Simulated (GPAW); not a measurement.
## S K ELNES/XANES of Tl2S (Carlinite, P-3m1) from DFT

Aim: the near-edge shape at the S K edge of Tl2S (Carlinite, P-3m1), and what the core hole does to it.

Program: GPAW 26.7.0. Level of theory: X-ray absorption from dipole matrix elements to empty bands, plane-wave PAW PBE, without spin-orbit coupling. Results are calculated unless marked as measured.

## Step 1: Starting point

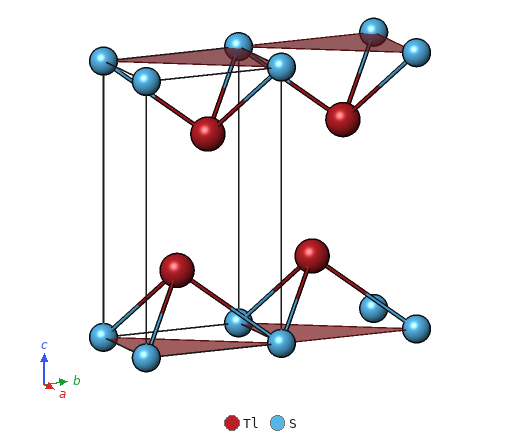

The starting structure, seen slightly off an axis (thallium red, sulfur blue). 1×2×1 cells are drawn. Bonds to atoms that aren't drawn are left out. Some periodic images of atoms are drawn too.

Structure file:

```cif
data_structure
_symmetry_space_group_name_H-M 'P-3m1'
_symmetry_Int_Tables_number 164
_cell_length_a 4.0500
_cell_length_b 4.0500
_cell_length_c 6.0633
_cell_angle_alpha 90.000
_cell_angle_beta 90.000
_cell_angle_gamma 120.000
_cell_volume 86.13
loop_
_atom_site_label
_atom_site_type_symbol
_atom_site_symmetry_multiplicity
_atom_site_Wyckoff_symbol
_atom_site_fract_x
_atom_site_fract_y
_atom_site_fract_z
_atom_site_occupancy
Tl1 Tl 2 d 0.66667 0.33333 0.27420 1
S1 S 1 a 0.00000 0.00000 0.00000 1
```

## Step 2: The field without a hole

The ground state comes first: it tells whether the system has a gap, which decides how the excited electron is treated.

scf.py

```python
import numpy as np
from ase import Atoms
from ase.parallel import parprint, paropen
from gpaw import GPAW, PW, FermiDirac, Mixer, MixerDif, setup_paths
from gpaw.test import gen
setup_paths.insert(0, '.')
gen('S', name='nch1s', xcname='PBE', corehole=(1, 0, 0), write_xml=True)
from gpaw.mpi import world
world.barrier()

atoms = Atoms('Tl2S',
    cell=[[4.05, 0, 0],
     [-2.025, 3.50740289, 0],
     [0, 0, 6.06333333]],
    scaled_positions=[[0.66666667, 0.33333333, 0.2742],
     [0.33333333, 0.66666667, 0.7258],
     [0, 0, 0]],
    pbc=True)
atoms.calc = calc = GPAW(legacy_gpaw=True, mode=PW(430, force_complex_dtype=True), xc='PBE', setups={2: 'nch1s'},
    kpts={'size': (7, 7, 4), 'gamma': True}, occupations=FermiDirac(0.05),
    charge=0, mixer=Mixer(0.1, 5, 50), maxiter=150,
    convergence={'density': 0.0001, 'eigenstates': 1e-6}, txt='scf.txt')
energy = atoms.get_potential_energy() + calc.get_reference_energy()
ef = calc.get_fermi_level()
out = dict(energy=energy, fermi=ef, forces=atoms.get_forces().tolist())
parprint(f'all-electron energy {energy:.4f} eV, Fermi level {ef:.4f} eV')
ev = np.array([[calc.get_eigenvalues(k, s) for k in range(len(calc.get_ibz_k_points()))] for s in range(calc.get_number_of_spins())])
out['homo'], out['lumo'], out['counts'] = ev[ev < ef].max(), ev[ev > ef].min(), sorted(set((ev < ef).sum((0, 2)).tolist()))
out['filled'] = (ev[:, 0] < ef).sum(1).tolist()
import json
with paropen('out.json', 'w') as f:
    json.dump(out, f)
```

Command:

```sh
$ OMP_NUM_THREADS=1 mpirun -n 4 gpaw python scf.py
```

Numbers of over 12 decimals in the logs are rounded to 6 here.

The program printed:

```text
Input parameters:
  convergence: {density: 0.0001,
                eigenstates: 1e-06}
  kpts: {gamma: True,
         size: (7, 7, 4)}
  maxiter: 150
  mixer: {backend: pulay,
          beta: 0.1,
          method: separate,
          nmaxold: 5,
          weight: 50}
  mode: {ecut: 430.0,
         force_complex_dtype: True,
         name: pw}
  occupations: {fixmagmom: False,
                name: fermi-dirac,
                width: 0.05}
  setups: {2: nch1s}
  xc: PBE

Initialize ...

[... PAW data sets ...]

Reference energy: -1110947.580742  # eV

Spin-paired calculation

[... convergence settings ...]
Symmetries present (total): 4
  [... symmetry matrices ...]

196 k-points: 7 x 7 x 4 Monkhorst-Pack grid + [0.000000,0.000000,1/8]
60 k-points in the irreducible part of the Brillouin zone
       k-points in crystal coordinates                weights
   0:     0.00000000    0.00000000    0.00000000          1/196
   1:     0.00000000    0.00000000    0.25000000          2/196
   2:     0.00000000    0.00000000    0.50000000          1/196
   3:     0.00000000    0.14285714   -0.25000000          2/196
   4:     0.00000000    0.14285714    0.00000000          2/196
   5:     0.00000000    0.14285714    0.25000000          2/196
   6:     0.00000000    0.14285714    0.50000000          2/196
   7:     0.00000000    0.28571429   -0.25000000          2/196
   8:     0.00000000    0.28571429    0.00000000          2/196
   9:     0.00000000    0.28571429    0.25000000          2/196
          ...
  59:     0.42857143    0.42857143    0.50000000          4/196

Wave functions: Plane wave expansion
  Cutoff energy: 430.000 eV
  Number of coefficients (min, max): 1725, 1772
  Pulay-stress correction: 0.000000 eV/Ang^3 (de/decut=0.000000)
  Using FFTW library
  Wavefunction extrapolation:
    Improved wavefunction reuse through dual PAW basis

Occupation numbers: Fermi-Dirac:
  width: 0.0500  # eV

Eigensolver
   Davidson(niter=2)

Densities:
  Coarse grid: 20*20*30 grid
  Fine grid: 40*40*60 grid
  Total Charge: 0.000000

Density mixing:
  Method: separate
  Backend: pulay
  Linear mixing parameter: 0.1
  old densities: 5
  Width of damping distribution: 1.1
  Damping of long wavelength oscillations: 50

[... Hamiltonian set-up ...]
Number of atoms: 3
Number of atomic orbitals: 22
Number of bands in calculation: 22
Number of valence electrons: 32
Bands to converge: occupied

... initialized

Initializing position-dependent things.

Density initialized from atomic densities
Creating initial wave functions:
  22 bands from LCAO basis set

         Tl

             Tl

       S

Atomic positions and initial magnetic moments

Positions:
   0 Tl     2.025000    1.169134    1.662566    ( 0.0000,  0.0000,  0.0000)
   1 Tl    -0.000000    2.338269    4.400767    ( 0.0000,  0.0000,  0.0000)
   2 S      0.000000    0.000000    0.000000    ( 0.0000,  0.0000,  0.0000)

Unit cell:
           periodic     x           y           z      points  spacing
  1. axis:    yes    4.050000    0.000000    0.000000    20     0.1754
  2. axis:    yes   -2.025000    3.507403    0.000000    20     0.1754
  3. axis:    yes    0.000000    0.000000    6.063333    30     0.2021

  Lengths:   4.050000   4.050000   6.063333
  Angles:   90.000000  90.000000 120.000000

Effective grid spacing dv^(1/3) = 0.1929

iter:   1   -10.427572
iter:   2   -10.161092   -1.85  -1.31
iter:   3    -9.913207   -2.03  -1.40
iter:   4    -9.915956   -2.71  -1.64
iter:   5    -9.900769c  -2.62  -1.81
iter:   6    -9.899049   -3.69  -2.18
iter:   7    -9.899628c  -4.35  -2.53
iter:   8    -9.899577c  -4.88  -3.08
iter:   9    -9.899611c  -5.28  -3.14
iter:  10    -9.899611c  -6.47c -3.95
iter:  11    -9.899611c  -7.28c -4.08c

Converged after 11 iterations.

Dipole moment: (-0.000000, -0.000000, -0.000000) |e|*Ang

Energy contributions relative to reference atoms: (reference = -1110947.580742)

Kinetic:        +23.896492
Potential:      -23.024701
External:        +0.000000
XC:             -11.073131
Entropy (-ST):   -0.004653
Local:           +0.304056
SIC:             +0.000000
--------------------------
Free energy:     -9.901937
Extrapolated:    -9.899611

Showing only first 2 kpts
 Kpt  Band  Eigenvalues  Occupancy
  0    14      4.00268    2.00000
  0    15      6.41932    0.00000
  0    16      6.56804    0.00000
  0    17      9.66216    0.00000

  1    14      3.98563    2.00000
  1    15      5.04047    2.00000
  1    16      7.94724    0.00000
  1    17      9.92996    0.00000

Fermi level: 5.77201

No gap
No difference between direct/indirect transitions

Forces in eV/Ang:
  0 Tl    0.00000   -0.00002    0.16885
  1 Tl    0.00000    0.00002   -0.16885
  2 S     0.00000    0.00000    0.00000
Scalar-relativistic atomic PBE calculation for S (Sulfur, Z=16)
Core hole in 1s state (1s occupation: 2.0)
450 radial gridpoints.
|------------------------------------------------|
|------------------------------------------------|
[... the atom generator's iteration count ...]

Energy contributions:
-------------------------
Kinetic:     +400.475044
XC:           -25.464799
Potential:   -774.020431
-------------------------
Total:       -399.010186

state      eigenvalue         ekin         rmax
-----------------------------------------------
1s^2.0 :   -88.400017   122.217219        0.063
2s^2.0 :    -7.779192    18.562705        0.388
2p^6.0 :    -5.751522    17.633089        0.326
3s^2.0 :    -0.634076     2.729428        1.412
3p^4.0 :    -0.257545     1.914451        1.605
-----------------------------------------------
(units: Bohr and Hartree)

Generating PAW setup
Kinetic energy of the core from tauc = 388.453022
Cutoffs:
rc(s)=1.840
rc(p)=1.850
rc(d)=1.700
rc(vbar)=1.720
rc(comp)=1.430
rc(nct)=1.850

Kinetic energy of the core states: 387.358382
Charge: 0.0
Core electrons: 10.0
Valence electrons: 6.0
Pseudo-core charge: 0.058697
Shape function alpha=4.890
Pseudo-electron charge 6.443685
state    eigenvalue         norm
--------------------------------
3s(2) :    -0.634076     1.192540
*s    :     0.365924
3p(4) :    -0.257545     0.999977
*p    :     0.742455
*d    :     0.000000
--------------------------------

Diagonalizing with gridspacing h=0.050

state   all-electron     PAW
-------------------------------
3s:      -0.634076    -0.634693
3p:      -0.257545    -0.257957
*d:                    0.042231
*f:                    0.074234
-------------------------------
all-electron energy -1110957.4804 eV, Fermi level 5.7720 eV
```

The job ended after 7.9 s (4 MPI ranks of Intel Xeon Platinum 8488C (Sapphire Rapids), shared host; peak memory 0.2 GiB; 31 s of CPU time).

The mesh shows no gap, so the system is treated as a metal and the core electron is put at the Fermi level (neutral cell).

## Step 3: Spectrum without a core hole, S atom 3

This cheap baseline ignores the attraction of the hole: it shows the absorber's empty states as they are in the ground state. The data set with a hole of occupation 0 only carries the core orbital.

The absorber has 6 Tl at 2.87 Å (octahedral, site symmetry -3m).

xas.py

```python
import numpy as np
from ase import Atoms
from ase.parallel import parprint, paropen
from gpaw import GPAW, PW, FermiDirac, Mixer, MixerDif, setup_paths
from gpaw.test import gen
setup_paths.insert(0, '.')
gen('S', name='nch1s', xcname='PBE', corehole=(1, 0, 0), write_xml=True)
from gpaw.mpi import world
world.barrier()

atoms = Atoms('Tl2S',
    cell=[[4.05, 0, 0],
     [-2.025, 3.50740289, 0],
     [0, 0, 6.06333333]],
    scaled_positions=[[0.66666667, 0.33333333, 0.2742],
     [0.33333333, 0.66666667, 0.7258],
     [0, 0, 0]],
    pbc=True)
atoms.calc = calc = GPAW(legacy_gpaw=True, mode=PW(430, force_complex_dtype=True), xc='PBE', setups={2: 'nch1s'},
    kpts={'size': (10, 10, 6), 'gamma': True}, occupations=FermiDirac(0.1),
    charge=0, mixer=Mixer(0.1, 5, 50), maxiter=150,
    convergence={'density': 0.0001, 'eigenstates': 1e-6}, txt='scf.txt')
energy = atoms.get_potential_energy() + calc.get_reference_energy()
ef = calc.get_fermi_level()
out = dict(energy=energy, fermi=ef, forces=atoms.get_forces().tolist())
parprint(f'all-electron energy {energy:.4f} eV, Fermi level {ef:.4f} eV')
ev = np.array([[calc.get_eigenvalues(k, s) for k in range(len(calc.get_ibz_k_points()))] for s in range(calc.get_number_of_spins())])
out['homo'], out['lumo'], out['counts'] = ev[ev < ef].max(), ev[ev > ef].min(), sorted(set((ev < ef).sum((0, 2)).tolist()))
out['filled'] = (ev[:, 0] < ef).sum(1).tolist()

from ase.units import Ha
from gpaw.xas import dipole_matrix_elements
nb = int(calc.get_number_of_electrons() / 2) + 54
top, nb = nb, nb + 8 + nb // 12
nscf = calc.fixed_density(kpts={'size': (6, 6, 4), 'gamma': True}, nbands=nb,
    convergence={'bands': top, 'eigenstates': 5e-3}, maxiter=60, txt='nscf.txt')
cell = atoms.cell.array
ops = [cell.T @ U.T @ np.linalg.inv(cell.T) for U in nscf.wfs.kd.symmetry.op_scc]
E = np.arange(-25, 34, 0.1)
fwhm = np.interp(E, [4, 25], [0.9, 3.5])
Y, X, zero, highest = 0, 0, 1e9, 1e9
for spin in range(nscf.get_number_of_spins()):
    wfs = nscf.wfs
    mine = wfs.bd.get_slice()  # this rank's bands
    A = dipole_matrix_elements(wfs.setups[2])
    eps = np.zeros((wfs.kd.nibzkpts, nb))
    d = np.zeros((3, A.shape[1], wfs.kd.nibzkpts, nb), complex)
    for kpt in wfs.kpt_u:
        if kpt.s == spin and 2 in kpt.P_ani:
            eps[kpt.k, mine] = kpt.eps_n * Ha
            d[:, :, kpt.k, mine] = (kpt.weight * wfs.nspins / 2) ** 0.5 * np.inner(A, kpt.P_ani[2])
    world.sum(eps)
    world.sum(d)
    T = np.einsum('amkn,bmkn->abkn', d, d.conj()).real
    T = sum(np.einsum('ai,ijkn,bj->abkn', R, T, R) for R in ops) / len(ops)
    empty = eps > ef
    zero, highest = min(zero, eps[empty].min()), min(highest, eps[:, top - 1].min())
    lines = [(eps, T, empty)] if spin == 0 else lines + [(eps, T, empty)]
for eps, T, empty in lines:
    f = np.einsum('aakn->akn', T).reshape(3, -1)
    x = eps.ravel() - zero
    w = np.interp(x, E, fwhm) / 2.35482
    g = np.exp(-0.5 * ((E[:, None] - x) / w) ** 2) / (w * (2 * np.pi) ** 0.5)
    Y = Y + (f * empty.ravel()) @ g.T
    X = X + (f * ~empty.ravel()) @ g.T
out.update(E=E.round(2).tolist(), xas=Y.tolist(), xes=X.tolist(), zero=zero, valid=highest - zero, nk=len(eps), nb=nb)
for i in range(0, len(E), 10):
    parprint(f'{E[i]:7.2f}', *(f'{v:10.3e}' for v in Y[:, i]))
import json
with paropen('out.json', 'w') as f:
    json.dump(out, f)
```

Command:

```sh
$ OMP_NUM_THREADS=1 mpirun -n 4 gpaw python xas.py
```

The program printed:

```text
Input parameters:
  convergence: {density: 0.0001,
                eigenstates: 1e-06}
  kpts: {gamma: True,
         size: (10, 10, 6)}
  maxiter: 150
  mixer: {backend: pulay,
          beta: 0.1,
          method: separate,
          nmaxold: 5,
          weight: 50}
  mode: {ecut: 430.0,
         force_complex_dtype: True,
         name: pw}
  occupations: {fixmagmom: False,
                name: fermi-dirac,
[...]
*p    :     0.742455
*d    :     0.000000
--------------------------------

Diagonalizing with gridspacing h=0.050

state   all-electron     PAW
-------------------------------
3s:      -0.634076    -0.634693
3p:      -0.257545    -0.257957
*d:                    0.042231
*f:                    0.074234
-------------------------------
all-electron energy -1110957.4804 eV, Fermi level 5.7693 eV
[...]
32.00  2.562e-06  2.562e-06  1.946e-06
  33.00  2.518e-06  2.517e-06  2.056e-06
[key lines of the parts left out:]
Converged after 10 iterations.
Dipole moment: (-0.000000, -0.000000, -0.000000) |e|*Ang
Free energy:     -9.906418
Fermi level: 5.76931
```

It took 25 s on 4 MPI ranks; peak memory 0.3 GiB; 100 s of CPU time.

The S K spectrum, S atom 3, no core hole (energy from the lowest empty level; intensity scaled to a mean of 1 over the first 20 eV; polarised curves are means over the symmetry-equivalent atoms):

```
E (eV)  isotropic  ε ⊥ c  ε ∥ c
  -2.0       0.00   0.00   0.00
  -0.5       0.05   0.05   0.06
   1.0       1.00   1.08   0.85
   2.5       1.81   1.71   2.03
   4.0       1.63   1.82   1.25
   5.5       3.04   3.06   2.98
   7.0       0.51   0.49   0.55
   8.5       0.22   0.27   0.11
  10.0       0.30   0.29   0.30
  11.5       0.64   0.66   0.62
  13.0       0.91   0.84   1.05
  14.5       0.99   0.93   1.11
  16.0       1.03   1.06   0.98
  17.5       0.83   0.81   0.87
  19.0       0.75   0.77   0.73
  20.5       0.79   0.83   0.70
  22.0       1.00   1.02   0.95
  23.5       1.40   1.44   1.30
  25.0       1.43   1.45   1.40
  26.5       1.12   1.04   1.30
  28.0       0.90   0.82   1.06
  29.5       0.82   0.82   0.81
  31.0       0.80   0.86   0.67
```

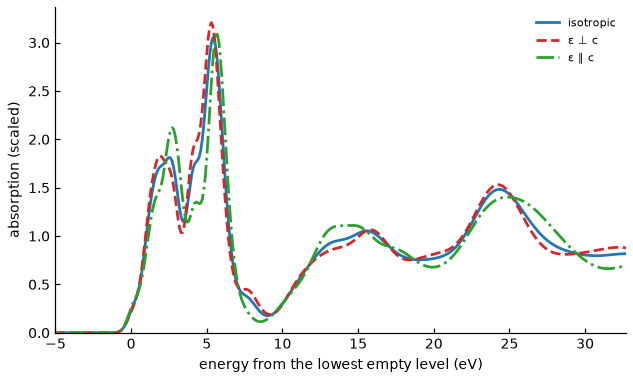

The S K edge, S atom 3, no core hole: main maxima at 2.5, 5.4 and 15.6 eV.

Main maxima below 24 eV (height): 2.5 eV (1.81), 5.4 eV (3.05) and 15.6 eV (1.05). A K edge sees empty p states on the absorber.

The same matrix elements for filled bands give the S K emission of S atom 3 (ground-state approximation; energy from the lowest empty level, largest value 1):

```
E (eV)  emission
 -24.0      0.00
 -22.5      0.00
 -21.0      0.00
 -19.5      0.00
 -18.0      0.00
 -16.5      0.00
 -15.0      0.00
 -13.5      0.00
 -12.0      0.02
 -10.5      0.00
  -9.0      0.00
  -7.5      0.09
  -6.0      0.15
  -4.5      0.14
  -3.0      0.98
  -1.5      0.38
   0.0      0.01
   1.5      0.00
   3.0      0.00
```

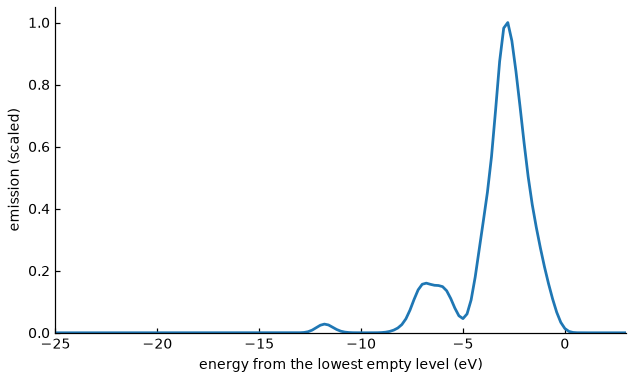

X-ray emission from the filled bands.

Emission maxima: -6.8 eV (0.16) and -2.8 eV (1.00).

## Step 4: Supercell without a hole, the energy reference

The photon energy needs a difference of total energies, so the cell and mesh of the coming hole run are first run without a hole.

Changes to scf.py since step 2:

```diff
@@ -10,12 +10,18 @@
 
-atoms = Atoms('Tl2S',
-    cell=[[4.05, 0, 0],
-     [-2.025, 3.50740289, 0],
-     [0, 0, 6.06333333]],
-    scaled_positions=[[0.66666667, 0.33333333, 0.2742],
-     [0.33333333, 0.66666667, 0.7258],
-     [0, 0, 0]],
+atoms = Atoms('Tl6S3',
+    cell=[[0, -7.01480577, 0],
+     [6.075, -3.50740289, 0],
+     [-2.025, 3.50740289, 6.06333333]],
+    scaled_positions=[[0.75806667, 0.42473333, 0.2742],
+     [0.0914, 0.75806667, 0.2742],
+     [0.42473333, 0.0914, 0.2742],
+     [0.9086, 0.24193333, 0.7258],
+     [0.24193333, 0.57526667, 0.7258],
+     [0.57526667, 0.9086, 0.7258],
+     [0, 0, 0],
+     [0.33333333, 0.33333333, 0],
+     [0.66666667, 0.66666667, 0]],
     pbc=True)
-atoms.calc = calc = GPAW(legacy_gpaw=True, mode=PW(430, force_complex_dtype=True), xc='PBE', setups={2: 'nch1s'},
-    kpts={'size': (7, 7, 4), 'gamma': True}, occupations=FermiDirac(0.05),
+atoms.calc = calc = GPAW(legacy_gpaw=True, mode=PW(430, force_complex_dtype=True), xc='PBE', setups={6: 'nch1s'},
+    kpts={'size': (3, 3, 3), 'gamma': True}, occupations=FermiDirac(0.1),
     charge=0, mixer=Mixer(0.1, 5, 50), maxiter=150,
```

Command:

```sh
$ OMP_NUM_THREADS=1 mpirun -n 4 gpaw python scf.py
```

The program printed:

```text
Input parameters:
  convergence: {density: 0.0001,
                eigenstates: 1e-06}
  kpts: {gamma: True,
         size: (3, 3, 3)}
  maxiter: 150
  mixer: {backend: pulay,
          beta: 0.1,
          method: separate,
          nmaxold: 5,
          weight: 50}
  mode: {ecut: 430.0,
         force_complex_dtype: True,
         name: pw}
  occupations: {fixmagmom: False,
                name: fermi-dirac,
[...]
3s(2) :    -0.634076     1.192540
*s    :     0.365924
3p(4) :    -0.257545     0.999977
*p    :     0.742455
*d    :     0.000000
--------------------------------

Diagonalizing with gridspacing h=0.050

state   all-electron     PAW
-------------------------------
3s:      -0.634076    -0.634693
3p:      -0.257545    -0.257957
*d:                    0.042231
*f:                    0.074234
-------------------------------
all-electron energy -3332872.3929 eV, Fermi level 5.8165 eV
[key lines of the parts left out:]
Converged after 10 iterations.
Dipole moment: (-0.000000, -0.000000, -0.000000) |e|*Ang
Free energy:    -29.668735
Fermi level: 5.81648
```

Wall time 20 s (4 MPI ranks); peak memory 0.29 GiB.

Reference energy: -3332872.393 eV with the cores included.

[end of part 1 of 3]

[Banner, clock and machine lines of the logs are left out without a mark of their own.]

[Logs are printed without paths, hosts, clocks, repeated set-up lines and the standing remarks that a program may print on its own settings, such as how far it seeks lower states.]

[Hosts, paths, dates, database ids (printed as entryN), source tags and the programs' standing remarks are cut or masked in the printed files.]

[Lists of maxima count a maximum above −3 eV only where it reaches 4 % of the highest in the window and stands out from its surroundings by 2 % of it (1.5 % where it reaches 55 %); shoulders and weaker maxima are passed over, and of the rest the first, up to two pre-edge ones and the few strongest are named.]
